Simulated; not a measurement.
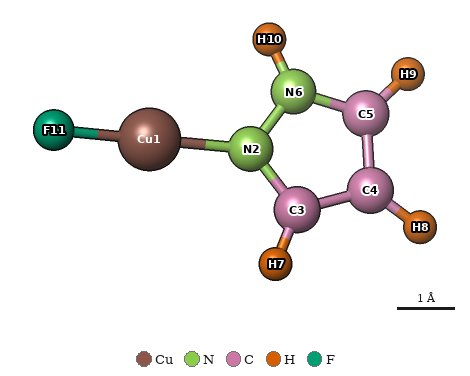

Figure 1. The starting structure (ball-and-stick view, seen at a tilt; atoms are numbered from 1 in the order of the input). Sticks mark near contacts. Bond lengths as drawn: Cu–F 1.75 Å, Cu–N 1.85 Å, C–C 1.39 to 1.41 Å, C–H 1.09 to 1.10 Å, C–N 1.35 to 1.36 Å, H–N 1.02 Å and N–N 1.35 Å.

## Run report: C3H4CuFN2 (charge −1), geometry relaxation (part 1 of 2)

The run: geometry relaxation of C3H4CuFN2 (Cu(pzH)F), charge −1, multiplicity 2. Method and program: UKS PBE-D4/def2-SVPD.

The geometry: PBE-D4/def2-SVP start. Figures and captions count atoms from 1; the log counts them from 0 in places.

**Input**
```yaml
crystal:
  periodic: [false, false, false]
  atoms:
    - {symbol: Cu, position_ang: [-0.034060, 0.048263, -2.510939]}
    - {symbol: N, position_ang: [-0.050067, 0.053046, -0.659648]}
    - {symbol: C, position_ang: [-0.797479, 0.769502, 0.208555]}
    - {symbol: C, position_ang: [-0.465382, 0.439584, 1.540481]}
    - {symbol: C, position_ang: [0.534564, -0.525428, 1.437799]}
    - {symbol: N, position_ang: [0.749002, -0.723468, 0.109152]}
    - {symbol: H, position_ang: [-1.534576, 1.484109, -0.173217]}
    - {symbol: H, position_ang: [-0.896514, 0.849844, 2.458538]}
    - {symbol: H, position_ang: [1.100574, -1.077093, 2.195585]}
    - {symbol: H, position_ang: [1.407795, -1.356642, -0.346259]}
    - {symbol: F, position_ang: [-0.013858, 0.038283, -4.260067]}
basis:
  gaussian: {orbitals: def2-SVPD}
total_charge: -1
magnetization: {spin_polarized: true, initial_magnetization: 1}
hamiltonian: {xc: pbe, dispersion: d4}
scf: {lower_state_search: "off"}
output: {orbitals: {seedname: orbitals}}
relax: {f_tol: 0.02, max_steps: 100}
```

Launch command:
```bash
dft run in.yaml --threads 4 --pin off --events-out ev --progress --plain --max-ram 4787MiB
```

**What the program printed**
```
Functional definition: PBE
  name "PBE"
  cite "Perdew, Burke & Ernzerhof, Phys. Rev. Lett. 77, 3865 (1996) doi:10.1103/PhysRevLett.77.3865"
  parent pbe
  parameter kappa = 0.804
  parameter beta = 0.06672455060314922
  exchange = pbe_x(kappa = kappa, mu = beta*pi^2/3)
  correlation = pbe_c(beta = beta)
these checks for a lower state are left out or cut short: stability, starts, cluster_reference, orbital_swaps, neighbouring_geometries, increment
1698 factors; their error is unknown
mean field evaluation 1: about -53470.1814 eV, gradient 6.5e1 eV
mean field evaluation 2: about -53292.8616 eV, gradient 1.7e2 eV
mean field evaluation 4: about -53479.8662 eV, gradient 3.6e1 eV
mean field evaluation 8: about -53485.3107 eV, gradient 8.3e0 eV
mean field evaluation 16: about -53485.7054 eV, gradient 9.2e-2 eV
mean field -53485.70542572 eV, -1965.5634204820 hartree, gradient 3.2e-6 eV, S^2 0.751537; 0 other end points of the search recorded, 0 dependent functions left out
the calculation of the forces begins
reference -53485.70548701 eV, -1965.5634227343 hartree; 38, 37 occupied and 151, 152 virtual orbitals, 1698 factors
relax step   1: F+E_penalty+E_count = -53486.01852419 eV  Δ(F+E_penalty+E_count) = +0.000e0 eV  max|allowed force component| = 1.379e0 eV/Å  Δτ_max = 0.0000 Å  (62 SCF iters, accepted)
these checks for a lower state are left out or cut short: stability, starts, cluster_reference, orbital_swaps, neighbouring_geometries, increment
1698 factors; their error is unknown
mean field evaluation 32: about -53485.8106 eV, gradient 1.8e-6 eV
mean field -53485.81063268 eV, -1965.5672867664 hartree, gradient 1.8e-6 eV, S^2 0.751913; 0 other end points of the search recorded, 0 dependent functions left out
[... from here on the field's lines of each further geometry are left out, up to the last ...]
relax step   2: F+E_penalty+E_count = -53486.12245069 eV  Δ(F+E_penalty+E_count) = -1.039e-1 eV  max|allowed force component| = 8.017e-1 eV/Å  Δτ_max = 0.1323 Å  (39 SCF iters, accepted)
relax step   3: F+E_penalty+E_count = -53486.18229351 eV  Δ(F+E_penalty+E_count) = -5.984e-2 eV  max|allowed force component| = 3.786e-1 eV/Å  Δτ_max = 0.0817 Å  (32 SCF iters, accepted)
relax step   4: F+E_penalty+E_count = -53486.20085704 eV  Δ(F+E_penalty+E_count) = -1.856e-2 eV  max|allowed force component| = 2.854e-1 eV/Å  Δτ_max = 0.0576 Å  (30 SCF iters, accepted)
relax step   5: F+E_penalty+E_count = -53486.21732709 eV  Δ(F+E_penalty+E_count) = -1.647e-2 eV  max|allowed force component| = 4.868e-1 eV/Å  Δτ_max = 0.1201 Å  (39 SCF iters, accepted)
relax step   6: F+E_penalty+E_count = -53486.24410512 eV  Δ(F+E_penalty+E_count) = -2.678e-2 eV  max|allowed force component| = 8.362e-1 eV/Å  Δτ_max = 0.0998 Å  (36 SCF iters, accepted)
relax step   7: F+E_penalty+E_count = -53486.27651703 eV  Δ(F+E_penalty+E_count) = -3.241e-2 eV  max|allowed force component| = 9.908e-1 eV/Å  Δτ_max = 0.1013 Å  (35 SCF iters, accepted)
relax step   8: F+E_penalty+E_count = -53486.30052594 eV  Δ(F+E_penalty+E_count) = -2.401e-2 eV  max|allowed force component| = 6.309e-1 eV/Å  Δτ_max = 0.0494 Å  (30 SCF iters, accepted)
relax step   9: F+E_penalty+E_count = -53486.31870324 eV  Δ(F+E_penalty+E_count) = -1.818e-2 eV  max|allowed force component| = 1.600e-1 eV/Å  Δτ_max = 0.0436 Å  (34 SCF iters, accepted)
relax step  10: F+E_penalty+E_count = -53486.32404623 eV  Δ(F+E_penalty+E_count) = -5.343e-3 eV  max|allowed force component| = 8.748e-2 eV/Å  Δτ_max = 0.0227 Å  (28 SCF iters, accepted)
relax step  11: F+E_penalty+E_count = -53486.32956782 eV  Δ(F+E_penalty+E_count) = -5.522e-3 eV  max|allowed force component| = 1.372e-1 eV/Å  Δτ_max = 0.0320 Å  (29 SCF iters, accepted)
relax step  12: F+E_penalty+E_count = -53486.31725472 eV  Δ(F+E_penalty+E_count) = +1.231e-2 eV  max|allowed force component| = 8.747e-1 eV/Å  Δτ_max = 0.1277 Å  (33 SCF iters, rejected (line search))
relax step  13: F+E_penalty+E_count = -53486.34008577 eV  Δ(F+E_penalty+E_count) = -1.052e-2 eV  max|allowed force component| = 9.055e-2 eV/Å  Δτ_max = 0.0638 Å  (30 SCF iters, accepted)
relax step  14: F+E_penalty+E_count = -53486.34231677 eV  Δ(F+E_penalty+E_count) = -2.231e-3 eV  max|allowed force component| = 1.437e-1 eV/Å  Δτ_max = 0.0456 Å  (28 SCF iters, accepted)
relax step  15: F+E_penalty+E_count = -53486.34350003 eV  Δ(F+E_penalty+E_count) = -1.183e-3 eV  max|allowed force component| = 3.453e-2 eV/Å  Δτ_max = 0.0178 Å  (25 SCF iters, accepted)
relax step  16: F+E_penalty+E_count = -53486.34377512 eV  Δ(F+E_penalty+E_count) = -2.751e-4 eV  max|allowed force component| = 2.986e-2 eV/Å  Δτ_max = 0.0226 Å  (28 SCF iters, accepted)
relax step  17: F+E_penalty+E_count = -53486.34390645 eV  Δ(F+E_penalty+E_count) = -1.313e-4 eV  max|allowed force component| = 2.739e-2 eV/Å  Δτ_max = 0.0186 Å  (25 SCF iters, accepted)
the calculation of the forces begins
reference -53486.03357759 eV, -1965.5754798409 hartree; 38, 37 occupied and 151, 152 virtual orbitals, 1698 factors
relax step  18: F+E_penalty+E_count = -53486.34399280 eV  Δ(F+E_penalty+E_count) = -8.636e-5 eV  max|allowed force component| = 2.506e-2 eV/Å  Δτ_max = 0.0079 Å  (25 SCF iters, accepted)
these checks for a lower state are left out or cut short: stability, starts, cluster_reference, orbital_swaps, neighbouring_geometries, increment
1698 factors; their error is unknown
mean field -53486.03354183 eV, -1965.5754785266 hartree, gradient 3.1e-6 eV, S^2 0.754608; 0 other end points of the search recorded, 0 dependent functions left out
the calculation of the forces begins
reference -53486.03360269 eV, -1965.5754807632 hartree; 38, 37 occupied and 151, 152 virtual orbitals, 1698 factors
relax step  19: F+E_penalty+E_count = -53486.34404106 eV  Δ(F+E_penalty+E_count) = -4.826e-5 eV  max|allowed force component| = 7.649e-3 eV/Å  Δτ_max = 0.0021 Å  (26 SCF iters, accepted)
```

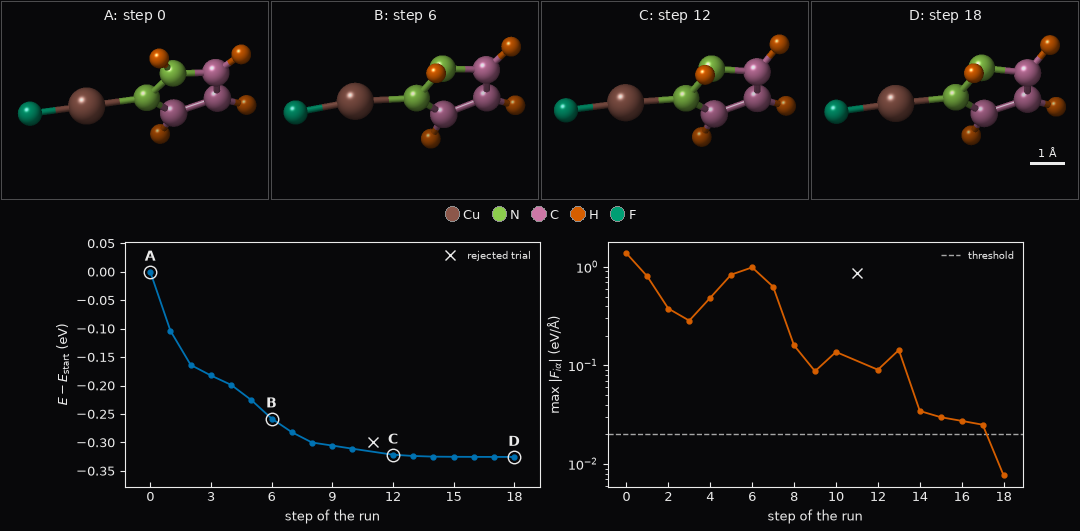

Figure 2. Frames of the relaxation (ball-and-stick view, seen at a tilt) above the curves, on which the letters mark them (the first geometry is step 0 here and step 1 in the log).

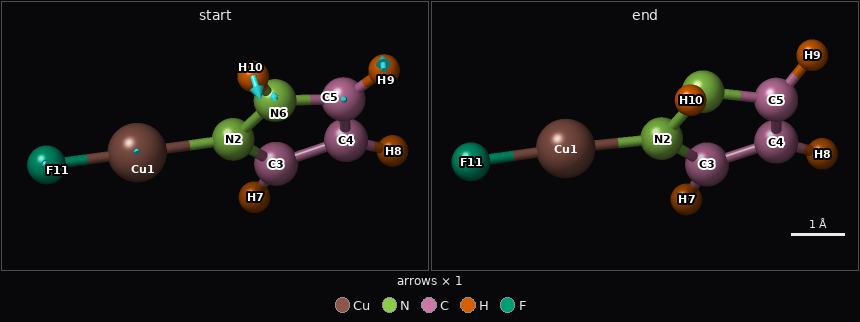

Figure 3. Before (left) and after (right) the relaxation, at one scale (ball-and-stick view, seen at a tilt). The teal arrows give the displacements, at true length. H10 moves most after the best rigid fit: 0.50 Å. By element the largest moves are H 0.50 Å, N 0.17 Å, F 0.14 Å, Cu 0.10 Å, C 0.08 Å. Distances before and after: N2–N6 1.354 → 1.436 Å, C5–N6 1.360 → 1.440 Å, Cu1–F11 1.749 → 1.824 Å, C4–C5 1.393 → 1.421 Å. Among the angles that change: C5–N6–H10 128.9° → 116.7°, N2–N6–H10 118.9° → 108.7°, C4–C5–H9 132.0° → 125.7°. The energy falls by 0.326 eV in 18 geometry steps. The largest force component goes from 1.4 to 0.0076 eV/Å. The line search rejected the trial step at point 11 (counted from 0) and went back. (Atoms are counted from 1 in the order of the input.)

```
Total energy: -53486.34410192 eV, -1965.5868913995 hartree
Atom 0 at    -0.106443    -0.019984    -2.520950 Å, force     0.001003    -0.000295     0.005364 eV/Å
Atom 1 at    -0.048772     0.033955    -0.686289 Å, force    -0.003524     0.003616    -0.007649 eV/Å
Atom 2 at    -0.761514     0.782132     0.220257 Å, force     0.003359    -0.004948    -0.000344 eV/Å
Atom 3 at    -0.413391     0.464412     1.532276 Å, force     0.004515    -0.001188     0.002931 eV/Å
Atom 4 at     0.603973    -0.526517     1.478725 Å, force    -0.002849     0.000981     0.002141 eV/Å
Atom 5 at     0.720782    -0.895379     0.091400 Å, force    -0.004400     0.000557     0.001188 eV/Å
Atom 6 at    -1.474787     1.527904    -0.147987 Å, force    -0.000723     0.000654     0.000006 eV/Å
Atom 7 at    -0.849788     0.900605     2.439152 Å, force    -0.000279    -0.000565    -0.000518 eV/Å
Atom 8 at     0.778301    -1.311183     2.234910 Å, force     0.000744     0.001166    -0.001064 eV/Å
Atom 9 at     1.671862    -0.942377    -0.296156 Å, force     0.001396     0.000467    -0.000300 eV/Å
Atom 10 at    -0.120225    -0.013569    -4.345357 Å, force     0.000758    -0.000445    -0.001755 eV/Å
Dipole moment:     0.047746     0.031243     0.490952 e Å
Checks for a lower state left out: stability, starts, cluster_reference, orbital_swaps, neighbouring_geometries, increment
```

**Trajectory as extended XYZ (Å, eV, eV/Å), 19 frames, from step=1 to step=19**
```
11
Properties=species:S:1:pos:R:3:forces:R:3 step=1 energy=-53486.01852
Cu   -0.0341    0.0483   -2.5109   -0.0122  -0.4965   1.2056
N    -0.0501    0.0530   -0.6596   -0.2289   0.1006  -0.6953
C    -0.7975    0.7695    0.2086   -0.3724   0.4446   0.5977
C    -0.4654    0.4396    1.5405   -0.2787   0.2329  -0.2169
C     0.5346   -0.5254    1.4378    0.0605  -0.2122   0.6625
N     0.7490   -0.7235    0.1092    0.3119  -0.1716  -0.0026
H    -1.5346    1.4841   -0.1732    0.0881   0.0815   0.0231
H    -0.8965    0.8498    2.4585   -0.0197   0.0644   0.0833
H     1.1006   -1.0771    2.1956   -0.0358  -0.0902   0.0007
H     1.4078   -1.3566   -0.3463    0.4878  -0.1496  -0.2792
F    -0.0139    0.0383   -4.2601   -0.0006   0.1962  -1.3789
11
Properties=species:S:1:pos:R:3:forces:R:3 step=2 energy=-53486.12245
Cu   -0.0639   -0.0304   -2.5183   -0.0396  -0.2908   0.7644
N    -0.0607    0.0292   -0.6625    0.2088   0.3988  -0.4848
C    -0.7880    0.7807    0.2095   -0.3197   0.1325   0.3342
C    -0.4828    0.4311    1.5411   -0.1026   0.1082  -0.1649
C     0.5089   -0.5523    1.4509    0.1637   0.0358   0.3686
N     0.7852   -0.7039    0.1166    0.0799  -0.5942  -0.0348
H    -1.4800    1.5404   -0.1741    0.0295  -0.0323   0.0271
H    -0.9123    0.8542    2.4568   -0.0264   0.0114   0.0358
H     1.0464   -1.1270    2.2140   -0.0226  -0.0083  -0.0143
H     1.5142   -1.2782   -0.3394    0.0352   0.1061  -0.0296
F    -0.0670    0.0562   -4.2946   -0.0062   0.1328  -0.8017
11
Properties=species:S:1:pos:R:3:forces:R:3 step=3 energy=-53486.18229
Cu   -0.0708   -0.0865   -2.5265   -0.0442  -0.0650   0.1605
N    -0.0219    0.0503   -0.6693    0.0974   0.1631  -0.0361
C    -0.7859    0.7818    0.2092    0.0589  -0.0020   0.0147
C    -0.4931    0.4290    1.5399    0.0264  -0.0427  -0.1050
C     0.5067   -0.5555    1.4691    0.0810   0.1102  -0.0136
N     0.7925   -0.7264    0.1260   -0.0537  -0.3786   0.0258
H    -1.4568    1.5612   -0.1749    0.0335  -0.0731   0.0158
H    -0.9348    0.8546    2.4512   -0.0022  -0.0274  -0.0253
H     1.0173   -1.1442    2.2411   -0.0345   0.0077  -0.0354
H     1.5713   -1.2543   -0.3246   -0.1634   0.2795   0.0970
F    -0.1247    0.0901   -4.3413    0.0009   0.0283  -0.0984
11
Properties=species:S:1:pos:R:3:forces:R:3 step=4 energy=-53486.20086
Cu   -0.0881   -0.1171   -2.5236   -0.0178   0.0596  -0.0553
N     0.0020    0.0652   -0.6700    0.0943   0.0216   0.0048
C    -0.7665    0.7935    0.2069   -0.0399  -0.0167  -0.0412
C    -0.5001    0.4209    1.5351    0.1030   0.0551   0.0230
C     0.5081   -0.5554    1.4746   -0.0350   0.0562  -0.0407
N     0.7836   -0.7469    0.1310   -0.0002  -0.2854  -0.0904
H    -1.4263    1.5799   -0.1786   -0.0008  -0.0458   0.0120
H    -0.9581    0.8368    2.4429    0.0143  -0.0108  -0.0222
H     0.9974   -1.1588    2.2486   -0.0358  -0.0129  -0.0167
H     1.6067   -1.2102   -0.3135   -0.0832   0.2115   0.0966
F    -0.1587    0.0922   -4.3536    0.0012  -0.0323   0.1302
11
Properties=species:S:1:pos:R:3:forces:R:3 step=5 energy=-53486.21733
Cu   -0.1016   -0.1384   -2.5189   -0.0015   0.2209  -0.1654
N     0.0350    0.0841   -0.6706   -0.1611  -0.2160  -0.0074
C    -0.7567    0.7931    0.2022    0.1125   0.1967  -0.0167
C    -0.4844    0.4336    1.5300   -0.1390  -0.0585   0.0791
C     0.4920   -0.5741    1.4760    0.1218   0.1445   0.1417
N     0.7678   -0.7820    0.1330    0.3809  -0.4525  -0.4868
H    -1.4158    1.5760   -0.1866   -0.0189   0.0339  -0.0040
H    -0.9459    0.8511    2.4347   -0.0153  -0.0066  -0.0201
H     0.9349   -1.2136    2.2509   -0.0481   0.0253  -0.0242
H     1.6762   -1.1146   -0.2921   -0.2412   0.2133   0.2396
F    -0.2015    0.0849   -4.3586    0.0100  -0.1009   0.2640
```

Run time: the PBE-D4/def2-SVPD relaxation behind this (11 atoms in its input) took 73 s (wall time) on 4 threads of Intel Xeon at 2.7 GHz. The host was shared with other jobs. The program was a development build.
